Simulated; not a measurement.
**CHBSi (triplet): correlated methods under varied settings at a displaced geometry (v2)**

Aim: run CHBSi (triplet) at one geometry under a spread of methods and options, and see what each costs and gives.

The runs use an electronic-structure code, Gaussian basis; the settings change from run to run.

18 further runs of the same task are left out: 5 that didn't finish, 13 set aside as unsound or not needed.

## 1. The system

The geometry is a PBE0/def2-TZVP stationary point (not a proven minimum) with its atoms shifted at random (size 0.100 Å).

4 atoms, charge 0, spin multiplicity 3.

Atoms are counted from 1 here; the program's logs count them from 0.

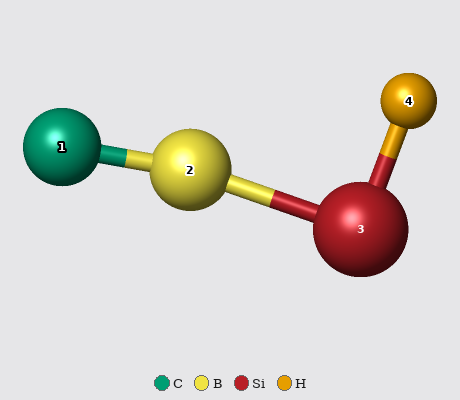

The structure; carbon teal, boron yellow, silicon red, hydrogen amber; atoms are numbered from 1 in the order of the file.

## 2. CASSCF(2,3)/STO-3G

The input, in.yaml:

```yaml
crystal:
  periodic: [false, false, false]
  atoms:
    - {symbol: C, position_ang: [0.082178, 0.026769, 2.138463]}
    - {symbol: B, position_ang: [-0.082696, 0.102002, 0.755686]}
    - {symbol: Si, position_ang: [-0.006076, -0.099224, -1.157161]}
    - {symbol: H, position_ang: [0.077033, 1.351769, -1.344049]}
basis:
  gaussian: {orbitals: STO-3G}
magnetization: {spin_polarized: false, initial_magnetization: 2}
correlation: {active_space: {window: {electrons: 2, orbitals: 3}}}
output: {forces: true}
```

On the command line:

```sh
$ dft run in.yaml --threads 1 --pin off --events-out ev --progress --plain --max-ram 2393MiB
```

Output:

```text
Functional definition: HF
  name "HF"
  cite "Fock, Z. Phys. 61, 126 (1930) doi:10.1007/BF01340294"
  parent pbe
  exchange = exact_x
  correlation = 0
239 factors; integrals over basis functions are off by at most 1.0e-4 eV
mean field evaluation 1: about -9455.6191 eV, gradient 2.2e1 eV
mean field evaluation 2: about -9455.6368 eV, gradient 2.2e1 eV
mean field evaluation 4: about -9459.0392 eV, gradient 4.3e0 eV
mean field evaluation 8: about -9460.5905 eV, gradient 1.0e0 eV
mean field evaluation 16: about -9460.6529 eV, gradient 5.4e-2 eV
mean field evaluation 32: about -9460.4753 eV, gradient 1.4e0 eV
mean field evaluation 64: about -9460.3486 eV, gradient 4.5e0 eV
mean field evaluation 96: about -9460.6481 eV, gradient 5.2e-2 eV
mean field -9460.65298580 eV, -347.6725845671 hartree, gradient 2.1e-6 eV, S^2 2.000000; 10 other end points of the search recorded, 0 dependent functions left out
reference -9460.65298580 eV, -347.6725845671 hartree; 14, 12 occupied and 6, 8 virtual orbitals, 239 factors
state -9460.65298580 eV, -347.6725845671 hartree
the calculation of the forces begins
Total energy: -9460.65298580 eV, -347.6725845671 hartree
Atom 0 at     0.082178     0.026769     2.138463 Å, force    -0.666936     0.399845    -4.502099 eV/Å
Atom 1 at    -0.082696     0.102002     0.755686 Å, force     0.770708    -0.577751     4.222288 eV/Å
Atom 2 at    -0.006076    -0.099224    -1.157161 Å, force    -0.100240     0.341839     0.306796 eV/Å
Atom 3 at     0.077033     1.351769    -1.344049 Å, force    -0.003532    -0.163934    -0.026985 eV/Å
Dipole moment:    -0.004368     0.019959    -0.080209 e Å
```

Wall time 0.54 s (1 thread of Arm Neoverse V2, shared host).

From the report: 9 determinants; active occupations 1.00, 1.00, 0.00. With so small a space the active step adds no correlation: the energy is the mean field's.

## 3. NEVPT4(SD)(6,7)/STO-3G

Edit in.yaml of step 2 so:

```diff
@@ -8,5 +8,4 @@
 basis:
-  gaussian: {orbitals: STO-3G}
+  gaussian: {orbitals: STO-3G, fitting: {mean_field: def2-universal-jkfit}}
 magnetization: {spin_polarized: false, initial_magnetization: 2}
-correlation: {active_space: {window: {electrons: 2, orbitals: 3}}}
-output: {forces: true}
+correlation: {method: fic_nevpt4_sd, electrons: outside_noble_gas, active_space: {window: {electrons: 6, orbitals: 7}, states: [{multiplicity: 3, weights: [1, 1]}], root: 0}}
```

Same command.

Output:

```text
Functional definition: HF
  name "HF"
  cite "Fock, Z. Phys. 61, 126 (1930) doi:10.1007/BF01340294"
  parent pbe
  exchange = exact_x
  correlation = 0
296 factors; integrals over basis functions are off by at most 7.5e-3 eV
mean field evaluation 1: about -9455.6448 eV, gradient 2.2e1 eV
mean field evaluation 2: about -9449.9923 eV, gradient 3.7e1 eV
mean field evaluation 4: about -9460.0601 eV, gradient 5.2e0 eV
mean field evaluation 8: about -9460.6338 eV, gradient 7.9e-1 eV
mean field evaluation 16: about -9460.6110 eV, gradient 9.2e-1 eV
mean field evaluation 32: about -9458.1068 eV, gradient 2.8e-3 eV
mean field evaluation 64: about -9459.8550 eV, gradient 5.4e0 eV
mean field -9460.66663437 eV, -347.6730861428 hartree, gradient 2.6e-6 eV, S^2 2.000000; 10 other end points of the search recorded, 0 dependent functions left out
reference -9460.66663437 eV, -347.6730861428 hartree; 14, 12 occupied and 6, 8 virtual orbitals, 296 factors
state -9463.23319462 eV, -347.7674054923 hartree
state -9462.67527334 eV, -347.7469022636 hartree
state -9463.23319462 eV, -347.7674054923 hartree; corrected -9464.91911035 eV, -347.8293617526 hartree
state -9462.67527334 eV, -347.7469022636 hartree; corrected -9464.24216758 eV, -347.8044845646 hartree
state -9462.71392887 eV, -347.7483228282 hartree
state -9462.08517420 eV, -347.7252165201 hartree
state -9462.71392887 eV, -347.7483228282 hartree; corrected -9464.97606479 eV, -347.8314547897 hartree
state -9462.08517420 eV, -347.7252165201 hartree; corrected -9464.25103835 eV, -347.8048105597 hartree
state -9462.71392887 eV, -347.7483228282 hartree; corrected -9464.97606479 eV, -347.8314547897 hartree
state -9462.08517420 eV, -347.7252165201 hartree; corrected -9464.25103835 eV, -347.8048105597 hartree
WARN: the results are in doubt because another end's mean lies 0.555 eV lower, and its corrected mean 0.033 eV higher
Total energy: -9464.97606479 eV, -347.8314547897 hartree
In doubt: another end's mean lies 0.555 eV lower, and its corrected mean 0.033 eV higher
```

Wall time 9.5 s (1 thread of Arm Neoverse V2, shared host).

From the report: 1,225 determinants; active occupations (of the averaged states) 1.95, 1.42, 1.40, 1.00, 0.11, 0.09, 0.04. Mind the lines of doubt at the end of the log.

## 4. MP2 on ROHF/cc-pVDZ

The input, in.yaml:

```yaml
crystal:
  periodic: [false, false, false]
  atoms:
    - {symbol: C, position_ang: [0.082178, 0.026769, 2.138463]}
    - {symbol: B, position_ang: [-0.082696, 0.102002, 0.755686]}
    - {symbol: Si, position_ang: [-0.006076, -0.099224, -1.157161]}
    - {symbol: H, position_ang: [0.077033, 1.351769, -1.344049]}
basis:
  gaussian: {orbitals: cc-pVDZ}
magnetization: {spin_polarized: false, initial_magnetization: 2}
correlation: {method: mp2, electrons: valence}
scf: {lower_state_search: off}
```

The command is unchanged.

Output:

```text
Functional definition: HF
  name "HF"
  cite "Fock, Z. Phys. 61, 126 (1930) doi:10.1007/BF01340294"
  parent pbe
  exchange = exact_x
  correlation = 0
these checks for a lower state are left out or cut short: stability, starts, cluster_reference, orbital_swaps, neighbouring_geometries, increment
493 factors; integrals over basis functions are off by at most 1.3e-3 eV
mean field evaluation 1: about -9569.0752 eV, gradient 2.1e1 eV
mean field evaluation 2: about -9569.0786 eV, gradient 2.1e1 eV
mean field evaluation 4: about -9571.9027 eV, gradient 4.6e0 eV
mean field evaluation 8: about -9573.5741 eV, gradient 1.4e0 eV
mean field evaluation 16: about -9573.6008 eV, gradient 7.0e-4 eV
mean field -9573.60084489 eV, -351.8233418299 hartree, gradient 3.1e-6 eV, S^2 2.000000; 0 other end points of the search recorded, 0 dependent functions left out
7 core orbitals not correlated: weight in the atoms' cores, before any rotation towards them, 1.000 or more for the frozen orbitals, at most 0.000 for the correlated occupied ones
reference -9573.60084489 eV, -351.8233418299 hartree; 7, 5 occupied and 37, 39 virtual orbitals, 493 factors
second order -6.23996262 eV of doubles, -0.07637394 eV of singles
Total energy: -9579.91718145 eV, -352.0554629172 hartree
Checks for a lower state left out: stability, starts, cluster_reference, orbital_swaps, neighbouring_geometries, increment
```

Wall time 0.3 s (1 thread of Arm Neoverse V2, shared host).

## 5. CCSD(T) on UHF/cc-pVDZ

Edit in.yaml of step 4 so:

```diff
@@ -9,4 +9,4 @@
   gaussian: {orbitals: cc-pVDZ}
-magnetization: {spin_polarized: false, initial_magnetization: 2}
-correlation: {method: mp2, electrons: valence}
-scf: {lower_state_search: off}
+magnetization: {spin_polarized: true, initial_magnetization: 2}
+correlation: {method: ccsd_t, electrons: outside_noble_gas}
+accuracy: high
```

The command is unchanged.

Output:

```text
Functional definition: HF
  name "HF"
  cite "Fock, Z. Phys. 61, 126 (1930) doi:10.1007/BF01340294"
  parent pbe
  exchange = exact_x
  correlation = 0
1075 factors; integrals over basis functions are off by at most 3.8e-9 eV
mean field evaluation 1: about -9569.2295 eV, gradient 1.7e1 eV
mean field evaluation 2: about -9569.2350 eV, gradient 1.7e1 eV
mean field evaluation 4: about -9572.4603 eV, gradient 3.8e0 eV
mean field evaluation 8: about -9574.0231 eV, gradient 1.7e0 eV
mean field evaluation 16: about -9574.2494 eV, gradient 1.4e-1 eV
mean field evaluation 32: about -9572.8790 eV, gradient 5.4e0 eV
mean field evaluation 64: about -9572.4542 eV, gradient 3.8e0 eV
mean field evaluation 96: about -9574.2133 eV, gradient 2.7e-1 eV
mean field evaluation 128: about -9574.2275 eV, gradient 8.9e-2 eV
mean field evaluation 160: about -9574.2363 eV, gradient 7.9e-1 eV
mean field evaluation 192: about -9574.0271 eV, gradient 3.9e0 eV
mean field evaluation 224: about -9573.8434 eV, gradient 7.1e-5 eV
mean field evaluation 256: about -9573.8344 eV, gradient 8.1e-1 eV
mean field evaluation 288: about -9573.4934 eV, gradient 1.2e-3 eV
mean field evaluation 320: about -9573.7975 eV, gradient 3.2e-1 eV
mean field evaluation 352: about -9573.8247 eV, gradient 1.5e-1 eV
mean field evaluation 384: about -9573.4934 eV, gradient 1.6e-2 eV
mean field evaluation 416: about -9573.7006 eV, gradient 2.0e-2 eV
mean field evaluation 448: about -9572.7585 eV, gradient 9.8e-3 eV
mean field evaluation 480: about -9572.1822 eV, gradient 2.0e0 eV
mean field evaluation 512: about -9572.4518 eV, gradient 2.0e0 eV
mean field evaluation 544: about -9573.1250 eV, gradient 1.4e-2 eV
mean field evaluation 576: about -9572.4314 eV, gradient 1.1e-1 eV
mean field evaluation 608: about -9572.0480 eV, gradient 1.4e0 eV
mean field evaluation 640: about -9571.9651 eV, gradient 2.4e-1 eV
mean field evaluation 672: about -9572.6446 eV, gradient 5.7e-1 eV
mean field evaluation 704: about -9573.6265 eV, gradient 2.0e-4 eV
mean field evaluation 736: about -9572.1516 eV, gradient 1.7e0 eV
mean field evaluation 768: about -9573.7579 eV, gradient 2.6e-4 eV
mean field evaluation 800: about -9571.9667 eV, gradient 5.7e-4 eV
mean field -9574.26986925 eV, -351.8479280219 hartree, gradient 2.5e-8 eV, S^2 2.700223; 24 other end points of the search recorded, 0 dependent functions left out
determinant -9574.26986925 eV, -351.8479280219 hartree, with singles and doubles -9581.20841223 eV, -352.1029147731 hartree
determinant -9573.85340157 eV, -351.8326231169 hartree, with singles and doubles -9580.90468776 eV, -352.0917531047 hartree
determinant -9573.84335366 eV, -351.8322538631 hartree, with singles and doubles -9580.79381540 eV, -352.0876786207 hartree
determinant -9573.75791183 eV, -351.8291139337 hartree, with singles and doubles -9581.08956006 eV, -352.0985470366 hartree
determinant -9573.70059246 eV, -351.8270074856 hartree, with singles and doubles -9580.86008142 eV, -352.0901138521 hartree
determinant -9573.49338507 eV, -351.8193927544 hartree, with singles and doubles -9580.43166205 eV, -352.0743697305 hartree
determinant -9573.12531249 eV, -351.8058663365 hartree, with singles and doubles -9580.16001699 eV, -352.0643869586 hartree
determinant -9572.75852047 eV, -351.7923869786 hartree, with singles and doubles -9579.51420746 eV, -352.0406538961 hartree
determinant -9572.59055468 eV, -351.7862143495 hartree, with singles and doubles -9579.37137757 eV, -352.0354049944 hartree
determinant -9572.54474852 eV, -351.7845310043 hartree, with singles and doubles -9579.44325977 eV, -352.0380466167 hartree
determinant -9572.42665335 eV, -351.7801910869 hartree, with singles and doubles -9579.25298008 eV, -352.0310539672 hartree
determinant -9572.13806445 eV, -351.7695856402 hartree, with singles and doubles -9579.17688060 eV, -352.0282573627 hartree
determinant -9571.96666993 eV, -351.7632870078 hartree, with singles and doubles -9579.09571311 eV, -352.0252745126 hartree
determinant -9574.26986925 eV, -351.8479280219 hartree, with singles and doubles -9581.25924574 eV, -352.1047828703 hartree
determinant -9573.85340157 eV, -351.8326231169 hartree, with singles and doubles -9581.09975251 eV, -352.0989216020 hartree
determinant -9573.84335366 eV, -351.8322538631 hartree, with singles and doubles -9580.84709037 eV, -352.0896364396 hartree
determinant -9573.75791183 eV, -351.8291139337 hartree, with singles and doubles -9581.19323725 eV, -352.1023571030 hartree
determinant -9573.70059246 eV, -351.8270074856 hartree, with singles and doubles -9580.86573988 eV, -352.0903217965 hartree
determinant -9573.62647248 eV, -351.8242836264 hartree, with singles and doubles -9581.13520897 eV, -352.1002246031 hartree
7 core orbitals not correlated: weight in the atoms' cores, before any rotation towards them, 1.000 or more for the frozen orbitals, at most 0.000 for the correlated occupied ones
reference -9574.26986925 eV, -351.8479280219 hartree; 7, 5 occupied and 37, 39 virtual orbitals, 1075 factors
second order -5.38795773 eV of doubles, -0.00000000 eV of singles
cycle   1  -6.98937642 eV  change    6.5e-8 eV  update   4.8e-6
cycle   2  -6.98937866 eV  change   -2.2e-6 eV  update   4.2e-6
cycle   3  -6.98938202 eV  change   -3.4e-6 eV  update   3.2e-6
cycle   4  -6.98938691 eV  change   -4.9e-6 eV  update   2.2e-6
cycle   5  -6.98938753 eV  change   -6.1e-7 eV  update   1.4e-6
cycle   6  -6.98938599 eV  change    1.5e-6 eV  update   9.9e-7
cycle   7  -6.98938479 eV  change    1.2e-6 eV  update   6.4e-7
cycle   8  -6.98938367 eV  change    1.1e-6 eV  update   5.0e-7
cycle   9  -6.98938293 eV  change    7.3e-7 eV  update   3.5e-7
cycle  10  -6.98938274 eV  change    1.9e-7 eV  update   2.2e-7
cycle  11  -6.98938267 eV  change    7.4e-8 eV  update   1.2e-7
cycle  12  -6.98938265 eV  change    2.0e-8 eV  update   7.5e-8
cycle  13  -6.98938261 eV  change    3.6e-8 eV  update   5.8e-8
cycle  14  -6.98938266 eV  change   -4.7e-8 eV  update   1.6e-7
cycle  15  -6.98938253 eV  change    1.3e-7 eV  update   7.5e-8
cycle  16  -6.98938254 eV  change   -1.9e-9 eV  update   4.3e-8
cycle  17  -6.98938252 eV  change    1.4e-8 eV  update   3.0e-8
cycle  18  -6.98938253 eV  change   -2.6e-9 eV  update   2.4e-8
cycle  19  -6.98938252 eV  change    1.4e-9 eV  update   1.9e-8
cycle  20  -6.98938252 eV  change    5.9e-9 eV  update   1.5e-8
cycle  21  -6.98938251 eV  change    4.8e-9 eV  update   1.0e-8
cycle  22  -6.98938251 eV  change    3.2e-9 eV  update   6.8e-9
cycle  23  -6.98938251 eV  change  -8.0e-10 eV  update   4.1e-9
cycle  24  -6.98938251 eV  change   -1.4e-9 eV  update   2.5e-9
cycle  25  -6.98938251 eV  change  -6.4e-10 eV  update   1.7e-9
cycle  26  -6.98938251 eV  change  -8.2e-10 eV  update   1.0e-9
cycle  27  -6.98938251 eV  change  -4.6e-10 eV  update  6.1e-10
perturbative correction -0.34963869 eV, -0.0128489847 hartree
Total energy: -9581.60889045 eV, -352.1176320764 hartree
```

Wall time 41 s (1 thread of Arm Neoverse V2, shared host).

From the report: ⟨S²⟩ of the determinant 2.700 (pure triplet: 2.00); correlation -7.3390 eV; T1 0.081; largest double amplitude 0.07. The determinant is far from a pure spin state, so its energy mixes those of several spin states (harmless only where they are near-degenerate, as at dissociation).

(Continued in part 2 of 2.)
